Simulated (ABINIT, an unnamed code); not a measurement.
# Calcium (Fm-3m): electron-phonon coupling, part 3 of 6

How strong is the electron-phonon coupling in Calcium (Fm-3m)?

ABINIT 10.8.3; DFT PBE, scalar-relativistic, plane waves, PseudoDojo norm-conserving pseudopotentials.

So far. Step 3 (Relaxation): The volume changes by -3.2 % in this run and stands -3.2 % from the first cell. Step 4 (Ground state): The cell stands at -0.37 GPa: the relaxation ran with a smoothed and higher cutoff, and the difference is a stress of the finite basis. The relaxed cell has a = 5.528 Å (conventional setting).

**7. Interpolated phonon bands**

anaddb transforms the dynamical matrices to force constants and back along the path; points of the mesh come back as solved, but for the sum rule and, in polar crystals, the LO-TO term at Γ; the rest is interpolation.

Contents of anaddb.abi:

```
ddb_filepath "all_DDB"
output_file "anaddb.abo"
outdata_prefix "anaddb"
ifcflag 1
ngqpt 4 4 4
nqshft 1
q1shft 0.0 0.0 0.0
asr 1
chneut 0
dipdip 0
dipquad 0
quadquad 0
enunit 0
eivec 0
nph1l 62
qph1l 
    0.0 0.0 0.0 1.0
    0.05 0.0 0.05 1.0
    0.1 0.0 0.1 1.0
    0.15 0.0 0.15 1.0
    0.2 0.0 0.2 1.0
    0.25 0.0 0.25 1.0
    0.3 0.0 0.3 1.0
    0.35 0.0 0.35 1.0
    0.4 0.0 0.4 1.0
    0.45 0.0 0.45 1.0
    0.5 0.0 0.5 1.0
    0.5125 0.025 0.5125 1.0
    0.525 0.05 0.525 1.0
    0.5375 0.075 0.5375 1.0
    0.55 0.1 0.55 1.0
    0.5625 0.125 0.5625 1.0
    0.575 0.15 0.575 1.0
    0.5875 0.175 0.5875 1.0
    0.6 0.2 0.6 1.0
    0.6125 0.225 0.6125 1.0
    0.625 0.25 0.625 1.0
    0.375 0.375 0.75 1.0
    0.3375 0.3375 0.675 1.0
    0.3 0.3 0.6 1.0
    0.2625 0.2625 0.525 1.0
    0.225 0.225 0.45 1.0
    0.1875 0.1875 0.375 1.0
    0.15 0.15 0.3 1.0
    0.1125 0.1125 0.225 1.0
    0.075 0.075 0.15 1.0
    0.0375 0.0375 0.075 1.0
    0.0 0.0 0.0 1.0
    0.05 0.05 0.05 1.0
    0.1 0.1 0.1 1.0
    0.15 0.15 0.15 1.0
    0.2 0.2 0.2 1.0
    0.25 0.25 0.25 1.0
    0.3 0.3 0.3 1.0
    0.35 0.35 0.35 1.0
    0.4 0.4 0.4 1.0
    0.45 0.45 0.45 1.0
    0.5 0.5 0.5 1.0
    0.5 0.475 0.525 1.0
    0.5 0.45 0.55 1.0
    0.5 0.425 0.575 1.0
    0.5 0.4 0.6 1.0
    0.5 0.375 0.625 1.0
    0.5 0.35 0.65 1.0
    0.5 0.325 0.675 1.0
    0.5 0.3 0.7 1.0
    0.5 0.275 0.725 1.0
    0.5 0.25 0.75 1.0
    0.5 0.225 0.725 1.0
    0.5 0.2 0.7 1.0
    0.5 0.175 0.675 1.0
    0.5 0.15 0.65 1.0
    0.5 0.125 0.625 1.0
    0.5 0.1 0.6 1.0
    0.5 0.075 0.575 1.0
    0.5 0.05 0.55 1.0
    0.5 0.025 0.525 1.0
    0.5 0.0 0.5 1.0
```

Contents of mrgddb.in:

```
all_DDB
merged
8
dfpt_gammao_DDB
dfpt_qo_DS1_DDB
dfpt_qo_DS2_DDB
dfpt_qo_DS3_DDB
dfpt_qo_DS4_DDB
dfpt_qo_DS5_DDB
dfpt_qo_DS6_DDB
dfpt_qo_DS7_DDB
```

Run with:

```
$ mrgddb < mrgddb.in > mrgddb.log
$ OMP_NUM_THREADS=1 anaddb anaddb.abi > anaddb.log
```

Numbers of over 12 decimals in the logs are rounded to 6 here.

anaddb.abo, the main output file:

```text
[banners, grids, parts of the stress and lines that vanish by symmetry left out]
-outvars_anaddb: echo values of input variables ----------------------

 Flags :
[...]
Phonon wavevector (reduced coordinates) :  0.00000  0.00000  0.00000
 Phonon energies in Hartree :
[...]
Phonon frequencies in cm-1    :
-  0.000000E+00  0.000000E+00  0.000000E+00
[...]
Phonon wavevector (reduced coordinates) :  0.05000  0.00000  0.05000
 Phonon energies in Hartree :
[...]
Phonon frequencies in cm-1    :
-  1.975057E+01  1.975057E+01  2.263500E+01
[...]
Phonon wavevector (reduced coordinates) :  0.10000  0.00000  0.10000
 Phonon energies in Hartree :
[...]
Phonon frequencies in cm-1    :
-  3.902452E+01  3.902452E+01  4.527804E+01
[...]
Phonon wavevector (reduced coordinates) :  0.15000  0.00000  0.15000
 Phonon energies in Hartree :
[...]
Phonon frequencies in cm-1    :
-  5.739754E+01  5.739754E+01  6.778061E+01
[...]
Phonon wavevector (reduced coordinates) :  0.20000  0.00000  0.20000
 Phonon energies in Hartree :
[...]
Phonon frequencies in cm-1    :
-  7.448410E+01  7.448410E+01  8.971705E+01
  Phonon wavevector (reduced coordinates) :  0.25000  0.00000  0.25000
 Phonon energies in Hartree :
[...]
Phonon frequencies in cm-1    :
-  8.987420E+01  8.987420E+01  1.103553E+02
  Phonon wavevector (reduced coordinates) :  0.30000  0.00000  0.30000
 Phonon energies in Hartree :
[...]
Phonon frequencies in cm-1    :
-  1.031058E+02  1.031058E+02  1.287576E+02
  Phonon wavevector (reduced coordinates) :  0.35000  0.00000  0.35000
 Phonon energies in Hartree :
[...]
Phonon frequencies in cm-1    :
-  1.137287E+02  1.137287E+02  1.439811E+02
  Phonon wavevector (reduced coordinates) :  0.40000  0.00000  0.40000
 Phonon energies in Hartree :
[...]
Phonon frequencies in cm-1    :
-  1.214179E+02  1.214179E+02  1.552772E+02
  Phonon wavevector (reduced coordinates) :  0.45000  0.00000  0.45000
 Phonon energies in Hartree :
[...]
Phonon frequencies in cm-1    :
-  1.260327E+02  1.260327E+02  1.621880E+02
  Phonon wavevector (reduced coordinates) :  0.50000  0.00000  0.50000
 Phonon energies in Hartree :
[...]
Phonon frequencies in cm-1    :
-  1.275655E+02  1.275655E+02  1.645086E+02
  Phonon wavevector (reduced coordinates) :  0.51250  0.02500  0.51250
 Phonon energies in Hartree :
[...]
Phonon frequencies in cm-1    :
-  1.274001E+02  1.276265E+02  1.644140E+02
  Phonon wavevector (reduced coordinates) :  0.52500  0.05000  0.52500
 Phonon energies in Hartree :
[...]
Phonon frequencies in cm-1    :
-  1.269049E+02  1.278092E+02  1.641293E+02
  Phonon wavevector (reduced coordinates) :  0.53750  0.07500  0.53750
 Phonon energies in Hartree :
[...]
Phonon frequencies in cm-1    :
-  1.260837E+02  1.281136E+02  1.636520E+02
[...]
Phonon wavevector (reduced coordinates) :  0.50000  0.17500  0.67500
 Phonon energies in Hartree :
[...]
Phonon frequencies in cm-1    :
-  1.120070E+02  1.381335E+02  1.553192E+02
  Phonon wavevector (reduced coordinates) :  0.50000  0.15000  0.65000
 Phonon energies in Hartree :
[...]
Phonon frequencies in cm-1    :
-  1.149203E+02  1.355446E+02  1.576989E+02
  Phonon wavevector (reduced coordinates) :  0.50000  0.12500  0.62500
 Phonon energies in Hartree :
[...]
Phonon frequencies in cm-1    :
-  1.180516E+02  1.332355E+02  1.597601E+02
  Phonon wavevector (reduced coordinates) :  0.50000  0.10000  0.60000
 Phonon energies in Hartree :
[...]
Phonon frequencies in cm-1    :
-  1.210875E+02  1.312634E+02  1.614670E+02
  Phonon wavevector (reduced coordinates) :  0.50000  0.07500  0.57500
 Phonon energies in Hartree :
[...]
Phonon frequencies in cm-1    :
-  1.237503E+02  1.296765E+02  1.627997E+02
  Phonon wavevector (reduced coordinates) :  0.50000  0.05000  0.55000
 Phonon energies in Hartree :
[...]
Phonon frequencies in cm-1    :
-  1.258154E+02  1.285138E+02  1.637506E+02
  Phonon wavevector (reduced coordinates) :  0.50000  0.02500  0.52500
 Phonon energies in Hartree :
[...]
Phonon frequencies in cm-1    :
-  1.271198E+02  1.278041E+02  1.643194E+02
  Phonon wavevector (reduced coordinates) :  0.50000  0.00000  0.50000
 Phonon energies in Hartree :
[...]
Phonon frequencies in cm-1    :
-  1.275655E+02  1.275655E+02  1.645086E+02
-
```

Numbers from this step:

```
lowest frequency on the path : 0 cm⁻¹
```

Anaddb. Phonon branches along the path, in cm⁻¹:

```csv
point,branch 1,branch 2,branch 3
Γ,0,0,0
X,128,128,164
U,112,133,154
jump to K,112,133,154
Γ,0,0,0
L,76,76,152
W,108,147,147
X,128,128,164
```

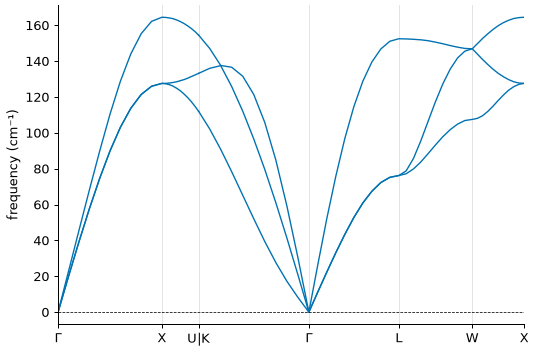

Phonon branches along the path.

All branches are real along the path.

**8. Density of states**

Sums over the zone need many more wavevectors than were solved, so the interpolation is sampled on a dense mesh.

Contents of anaddb.abi:

```
ddb_filepath "all_DDB"
output_file "anaddb.abo"
outdata_prefix "anaddb"
ifcflag 1
ngqpt 4 4 4
nqshft 1
q1shft 0.0 0.0 0.0
asr 1
chneut 0
dipdip 0
dipquad 0
quadquad 0
prtdos 2
ng2qpt 14 14 14
dosdeltae 4.5563e-06
ntemper 11
temperinc 100.0
tempermin 0.0
```

Run with:

```
$ OMP_NUM_THREADS=1 anaddb anaddb.abi > anaddb.log
```

anaddb.abo, the main output file:

```text
[banners, grids, parts of the stress and lines that vanish by symmetry left out]
-outvars_anaddb: echo values of input variables ----------------------

 Flags :
     ifcflag         1
 Miscellaneous information :
         asr         1
      chneut         0
 Interatomic Force Constants Inputs :
      dipdip         0
     dipquad         0
    quadquad         0
      ifcana         0
      ifcout         0
 Description of grid 1 :
        brav         1
       ngqpt         4         4         4
      nqshft         1
      q1shft
                     0.00000000E+00  0.00000000E+00  0.00000000E+00
 Phonon DOS information :
   dosdeltae  4.55630000E-06
    dossmear  4.55633525E-06
 Description of grid 2 (Fourier interp. or BZ sampling):
      ng2qpt        14        14        14
      ngrids         4
      q2shft         0.00000000E+00  0.00000000E+00  0.00000000E+00

================================================================================

 read the DDB information and perform some checks

  ==== Info on the Cryst% object ====
 Real(R)+Recip(G) space primitive vectors, cartesian coordinates (Bohr,Bohr^-1):
 R(1)=  0.0000000  5.2229471  5.2229471  G(1)= -0.0957314  0.0957314  0.0957314
 R(2)=  5.2229471  0.0000000  5.2229471  G(2)=  0.0957314 -0.0957314  0.0957314
 R(3)=  5.2229471  5.2229471  0.0000000  G(3)=  0.0957314  0.0957314 -0.0957314
 Unit cell volume ucvol=  2.8495539E+02 bohr^3
 Angles (23,13,12)=  6.00000000E+01  6.00000000E+01  6.00000000E+01 degrees
 Time-reversal symmetry is present
 Reduced atomic positions [iatom, xred, symbol]:
    1)    0.0000000  0.0000000  0.0000000  Ca

 DDB file with 8 blocks has been read.

================================================================================

 Calculation of the interatomic forces

       Homogeneous q point set in the B.Z.
 Grid q points  :       64
  1)   0.00000000E+00  0.00000000E+00  0.00000000E+00
  2)   2.50000000E-01  0.00000000E+00  0.00000000E+00
  3)   5.00000000E-01  0.00000000E+00  0.00000000E+00
  4)  -2.50000000E-01  0.00000000E+00  0.00000000E+00
  5)   0.00000000E+00  2.50000000E-01  0.00000000E+00
  6)   2.50000000E-01  2.50000000E-01  0.00000000E+00
  7)   5.00000000E-01  2.50000000E-01  0.00000000E+00
  8)  -2.50000000E-01  2.50000000E-01  0.00000000E+00
  9)   0.00000000E+00  5.00000000E-01  0.00000000E+00
 10)   2.50000000E-01  5.00000000E-01  0.00000000E+00
 11)   5.00000000E-01  5.00000000E-01  0.00000000E+00
 12)  -2.50000000E-01  5.00000000E-01  0.00000000E+00
 13)   0.00000000E+00 -2.50000000E-01  0.00000000E+00
 14)   2.50000000E-01 -2.50000000E-01  0.00000000E+00
[...]
58)   2.50000000E-01  5.00000000E-01 -2.50000000E-01
 59)   5.00000000E-01  5.00000000E-01 -2.50000000E-01
 60)  -2.50000000E-01  5.00000000E-01 -2.50000000E-01
 61)   0.00000000E+00 -2.50000000E-01 -2.50000000E-01
 62)   2.50000000E-01 -2.50000000E-01 -2.50000000E-01
 63)   5.00000000E-01 -2.50000000E-01 -2.50000000E-01
 64)  -2.50000000E-01 -2.50000000E-01 -2.50000000E-01

 The interatomic forces have been obtained

================================================================================

 Calculation of phonon density of states

 Average speed of sound partial sums:     0.1397801021E-02 (at units)
-                                   =           3.0580 [km/s]

 Debye frequency from partial sums:     0.8279486181E-03 (Ha)
-                                 =     0.5447640210E+01 (THz)
-Debye temperature from partial sums:     0.2614454954E+03 (K)

 Average speed of sound:     0.1373783681E-02 (at units)
-                      =           3.0054 [km/s]

 Debye frequency from DOS:     0.8137226139E-03 (Ha)
-                        =     0.5354037598E+01 (THz)
-Debye temperature from DOS:     0.2569532786E+03 (K)

-
```

Read from the output:

```yaml
share_of_modes_beyond_3i_cm_minus1_on_the_dense_interpolated_mesh: 0
zero_point_energy_per_atom: 20.7 meV
heat_capacity_at_300_k: 24.32 J/(mol atoms K)
vibrational_entropy_at_300_k: 42.10 J/(mol atoms K)
```

The phonon density of states has structure finer than the step of the table below, so its rows give means over 20 cm⁻¹, whole bins alone (the curve runs from -30 to 195 cm⁻¹). Peaks (cm⁻¹: height): 106.0: 0.0376, 150.0: 0.0805.

Tetrahedra. The phonon density of states by wavenumber; means over each step:

```csv
wavenumber (cm⁻¹),phonon density of states (1/cm⁻¹/cell)
-20,0
0,1.8e-5
20,8.7e-4
40,0.00410
60,0.00977
80,0.0235
100,0.0329
120,0.0296
140,0.0347
160,0.0147
180,0
```

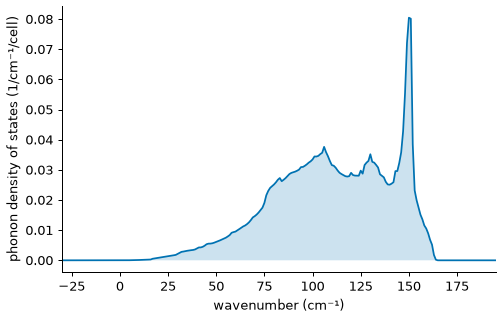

Phonon density of states, plotted against wavenumber.

Harmonic thermodynamic functions per atom, summed over the density of states scaled to three modes an atom; melting is ignored. Thermodynamic functions:

```csv
T (K),F_vib (meV/atom),S (J/mol-atom/K),C_V (J/mol-atom/K)
0,20.7,0,0
50,19.83,5.756,11.65
100,13.84,17.02,20.06
200,-12.47,32.37,23.57
300,-51.37,42.1,24.32
400,-98.82,49.14,24.59
500,-152.7,54.64,24.72
600,-211.7,59.15,24.79
700,-275.1,62.98,24.83
800,-342.1,66.29,24.85
900,-412.4,69.22,24.87
1000,-485.5,71.84,24.89
```

At 300 K the heat capacity has reached 97 % of the Dulong-Petit value.

**9. Levels on a dense mesh**

The coupling is a sum over pairs of states at the Fermi level and needs a much denser mesh than the density does.

Contents of nscf.abi:

```
# bands on a dense mesh
iscf -2
getden_filepath "gso_DEN"
tolwfr 1.0d-16
nbdbuf 2
prtwf 1

# basis, mesh and filling
ecut 28.0
ngkpt 16 16 16
nshiftk 1
shiftk 0.0 0.0 0.0
istwfk *1
occopt 7
tsmear 0.01
nband 11
nstep 100
diemac 1000000.0
prtebands 0
prtgsr 0

# cell and atoms
acell 3*1.0 Angstrom
rprim 
    0.0 2.76386458 2.76386458
    2.76386458 0.0 2.76386458
    2.76386458 2.76386458 0.0
ntypat 1
znucl 20
natom 1
typat 1
xred 
    0.0 0.0 0.0
pp_dirpath "./pseudo"
pseudos "Ca.upf"
```

Run with:

```
$ OMP_NUM_THREADS=1 mpirun -n 4 abinit nscf.abi > nscf.log
```

nscf.abo, the main output file:

```text
[banners, grids, parts of the stress and lines that vanish by symmetry left out]
- input  file    -> nscf.abi
- output file    -> nscf.abo
- root for input  files -> nscfi
[...]
Symmetries : space group Fm -3 m (#225); Bravais cF (face-center cubic)
[...]
mpw =        2044          nfft =       46656          nkpt =         145
[...]
== DATASET  1 ==================================================================
[...]
cutoff_energies: {ecut:  28.0, pawecutdg:  -1.0, }
[...]
-outvars: echo values of variables after computation
            acell      1.8897261259E+00  1.8897261259E+00  1.8897261259E+00 Bohr
================================================================================
```

[end of part 3 of 6]

[Host names and launcher messages were left out of these logs when they were recorded.]

[Logs are printed without paths, hosts, clocks, repeated set-up lines and the standing remarks that a program may print on its own settings, such as how far it seeks lower states.]

[Hosts, paths, dates, database ids (printed as entryN), source tags and the programs' standing remarks are cut or masked in the printed files.]
